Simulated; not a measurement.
# InP: single-point calculation

- system: InP (F-43m, 2 atoms in the cell)
- method: DFT, r2SCAN, plane waves, PAW, no spin polarisation

The structure derives from an entry of the Crystallography Open Database. Figures and captions count atoms from 1; the log counts them from 0 in places.

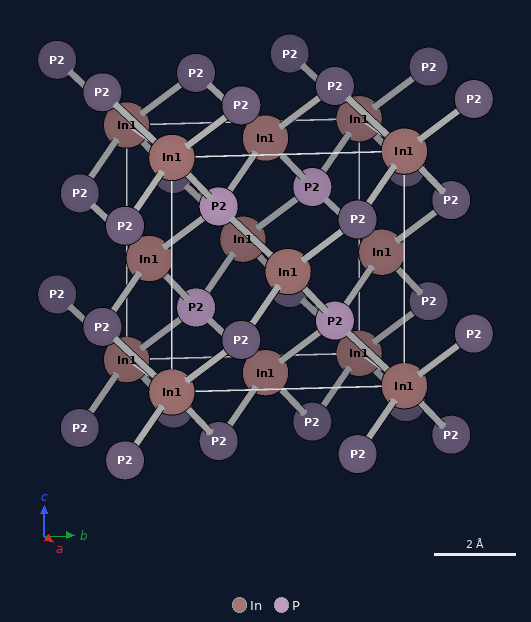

The structure as given in the input (ball-and-stick view of the cell 4 times as large as that of the calculation, set on its symmetry axes, seen slightly off an axis; neighbours outside the cell are drawn fainter; atoms are numbered from 1 in the order of the input). An atom can appear more than once, as a periodic image.

Input file:
```yaml
crystal:
  lattice:
    - [0.0, 2.9535689328, 2.9535689328]
    - [2.9535689328, 0.0, 2.9535689328]
    - [2.9535689328, 2.9535689328, 0.0]
  atoms:
    - { symbol: In, position: [0.0, 0.0, 0.0] }
    - { symbol: P, position: [0.75, 0.75, 0.75] }
basis:
  ecutwfc: 500
  xc_grid: 2
kpoints:
  mp_grid: { grid: [8, 8, 8] }
hamiltonian:
  xc: r2scan
scf:
  occupations: { method: gaussian, width: 0.02 }
output:
  forces: true
  eigenvalues: true
  stress: true
```

Command:
```bash
dft run input.yaml --threads 4 --pin off --max-ram 10240MiB --backend cpu --events-out ev --progress --plain --runs-dir out
```

Log:
```
Engine: dft, x86_64-unknown-linux-gnu
Pseudopotentials: kind: paw
Pseudopotential: In, paw, valence charge 13, recommended cutoff 500 eV (meta_gga), In.paw
Pseudopotential: P, paw, valence charge 5, recommended cutoff 500 eV (meta_gga), P.paw
Functional definition: r2SCAN
  parameter k0 = 0.174
  parameter k1 = 0.065
  parameter a1 = 4.9479
  exchange = r2scan_x(k0 = k0, k1 = k1, a1 = a1)
  correlation = r2scan_c
Crystal: 2 atoms, lattice volume = 51.531 Å³
Basis set: ecut = 500 eV, 1291 PW (Γ), exchange–correlation on 64×64×64 points (8 copies of the dense FFT grid, shifted against one another)
Bands: 13, of which v1, the nominal top of the filled ones, is band 9 counted from 1 (8 counted from 0)
Symmetry: 24 space group operations
Space group: F-43m (ITA 216), of the structure as read, at distance tolerance 3.7e-5 Å
k-points: 29 of 512 (time reversal used)
Non-local potential: In, projectors of the file, l = 0: 2, l = 1: 2, l = 2: 2, l = 3: 2
Non-local potential: P, projectors of the file, l = 0: 2, l = 1: 2, l = 2: 2
PAW form: soft (Blöchl's): semilocal exchange-correlation on the pseudo side does not see the compensation charge
PAW frozen core: In, regenerated for the run's functional (the file was generated under x = pbe(κ = 0.804, μ = 0.2195149727645171), c = pbe(β = 0.06672455060314922))
PAW frozen core: P, regenerated for the run's functional (the file was generated under x = pbe(κ = 0.804, μ = 0.2195149727645171), c = pbe(β = 0.06672455060314922))
PAW one-centre angular grid: In, 590 points (default); XC on 289 of its mesh's 2783 points in the sphere
PAW one-centre angular grid: P, 302 points (default); XC on 160 Gauss nodes
Initial density: superposition of atomic densities (neutral atoms: chi_scale 0, normalization atom), corrected by the library's trained network
Initial wavefunctions: pseudopotential atomic-orbital guess
Functional: x = r2scan, c = r2scan; τ floored in thin density (d = 2e-4 eV/Å³)
SCF iter   1: F=—  HF=-6371.730923 eV  |F-HF|=—  |Δ(HF+E_count)|=         —  Δρ=6.81e-3  dr2=1.83e-2  dr2_τ=1.03e-2  ethr=1.77e-3  ⟨swp⟩=6.3  Hψ=2638  notcnv=0
preconditioner: auto → none  [insulator: Δε(μ)=0.968 eV  Ē_g=15.466 eV  σ=0.020 eV  W_gap=1.00  n_scr=14 (ndim 8)  ℏωp=21.9 eV  f_vac=0.023  D(μ)=0.00/eV (n_scr^D=0)  ε∞_Penn≈3.0]
SCF iter   2: F=—  HF=-6371.737619 eV  |F-HF|=—  |Δ(HF+E_count)|=   6.70e-3  Δρ=1.82e-3  dr2=1.97e-3  dr2_τ=1.14e-4  ethr=1.02e-4  ⟨swp⟩=3.0  Hψ=1089  notcnv=0
SCF iter   3: F=—  HF=-6371.737623 eV  |F-HF|=—  |Δ(HF+E_count)|=   4.13e-6  Δρ=1.08e-3  dr2=3.59e-4  dr2_τ=1.08e-5  ethr=1.10e-5  ⟨swp⟩=3.0  Hψ=740  notcnv=0
SCF iter   4: F=—  HF=-6371.737713 eV  |F-HF|=—  |Δ(HF+E_count)|=   8.95e-5  Δρ=4.71e-4  dr2=6.95e-5  dr2_τ=1.25e-6  ethr=2.00e-6  ⟨swp⟩=1.7  Hψ=432  notcnv=0
SCF iter   5: F=—  HF=-6371.737723 eV  |F-HF|=—  |Δ(HF+E_count)|=   1.00e-5  Δρ=8.91e-5  dr2=2.45e-6  dr2_τ=5.65e-8  ethr=3.86e-7  ⟨swp⟩=2.1  Hψ=603  notcnv=0
SCF iter   6: F=-6371.737723 eV  HF=-6371.737723 eV  |F-HF|=1.51e-8  |Δ(HF+E_count)|=   6.43e-7  Δρ=1.36e-5  dr2=6.20e-8  dr2_τ=1.66e-9  ethr=5.56e-10  ⟨swp⟩=5.3  Hψ=2160  notcnv=0
SCF 1 converged in 6 iterations: F = -6371.737723 eV  dr2 = 6.20e-8
  greatest PAW one-centre occupation: 0.981 electrons in one spin orbital (limit 2), on the In atom at site 0 (counted from 0), in its partial waves of l = 2
SCF converged after 6 iterations
Free energy (F): -6371.737723 eV
Harris-Foulkes:  -6371.737723 eV  (|F-HF|=1.51e-8)
Internal energy: -6371.737723 eV  (E = F + TS)
E sigma→0 (E₀):  -6371.737723 eV
Fermi energy:    7.035668 eV
--- Per-component energies (eV) ---
  E_band       = -66.020473
  E_kinetic    = 312.658911
  E_local      = -1413.857925  (includes V_loc(G=0)·N_el)
  E_nonlocal   = 401.511230
  E_hartree    = 558.386424
  E_xc         = -258.755361
  E_vxc        = -170.897357  (∫ρ·V_xc dr)
  E_paw        = -4761.381805  (= ΣΔE_a)
  E_vpaw       = -322.416368  (= ΣTr[D̂ρ^β])
  E_aug_tail   = 0.000008  (compensation charges beyond the density's cutoff)
  E_vtau       = 10.211579  (kinetic-family band-sum trace: ∫τ·v_τ [+ j·A + Jᵃ·Aᵃ] dr)
  E_ewald      = -1211.173910
  E_core_change = 0.874704  (= ΣΔE_core)
  E_smearing   = -0.000000  (= −TS)
  E_closure    = 0.000000  (closes the sum)
  Σ components = -6371.737723   (vs F -6371.737723, Δ=0.00e0)
--- Forces (eV/Å), atoms counted from 1 ---
  atom   1  In    -0.00000000     0.00000000     0.00000000
  atom   2  P      0.00000000    -0.00000000     0.00000000
  max |Σ_I F_I| component: 5.55e-17 eV/Å
--- Stress (GPa, compression-positive) ---
       -0.011483       0.000000      -0.000000
        0.000000      -0.011483       0.000000
       -0.000000       0.000000      -0.011483
  P = ⅓ Tr σ = -0.0115 GPa (-0.115 kbar)
--- Band table (eV; the first three rows and the last of 29) ---
  k-point 0: bands = ["-8.1405", "-8.1405", "-8.1405", "-7.9846", "-7.9846", "-5.3137", "6.5217", "6.5217", "6.5217", "7.5492", "10.9477", "10.9477", "10.9477"]
  k-point 1: bands = ["-8.1596", "-8.1331", "-8.1331", "-7.9844", "-7.9844", "-5.1328", "5.0248", "6.3377", "6.3377", "8.4585", "11.0964", "11.2274", "11.2274"]
  k-point 2: bands = ["-8.2031", "-8.1173", "-8.1173", "-7.9818", "-7.9818", "-4.6298", "3.0832", "5.9667", "5.9667", "8.6209", "11.6544", "11.6544", "12.2007"]
  k-point 28: bands = ["-8.2954", "-8.0790", "-8.0445", "-8.0041", "-7.9694", "-2.8675", "0.9078", "3.5612", "3.6265", "11.0924", "11.2086", "12.4958", "13.0962"]
```

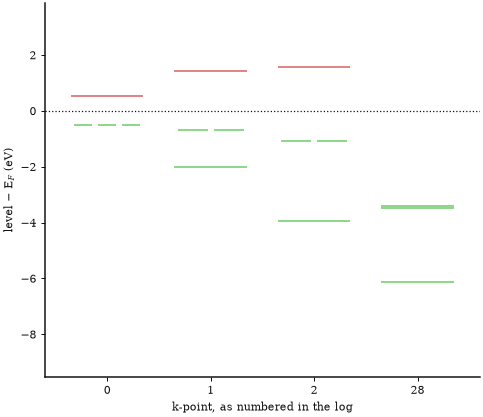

Kohn–Sham levels near the Fermi level (dotted) at the few k-points that the log prints; levels within 0.02 eV of each other stand side by side. Among these points the highest filled and lowest empty levels are 1.03 eV apart, which is the gap on the mesh.

Results in brief:

- outcome: converged
- space group (tolerance 0.01 Å): F-43m (216)
- electrons treated: 18
- free energy: −6371.7377 eV
- Fermi energy: 7.036 eV
- gap on the k-point mesh: 1.03 eV
- pressure: −0.01 GPa
- largest force (length of the vector): under 0.001 eV/Å
- hardware: 4 threads of Intel Xeon (Granite Rapids), 32 GiB of memory available, shared host
- wall time: 0.78 s (CPU time 2.4 s)
- peak memory: 0.42 GiB

Remarks:

Settings chosen away from the usual ones: basis.xc_grid set to 2.
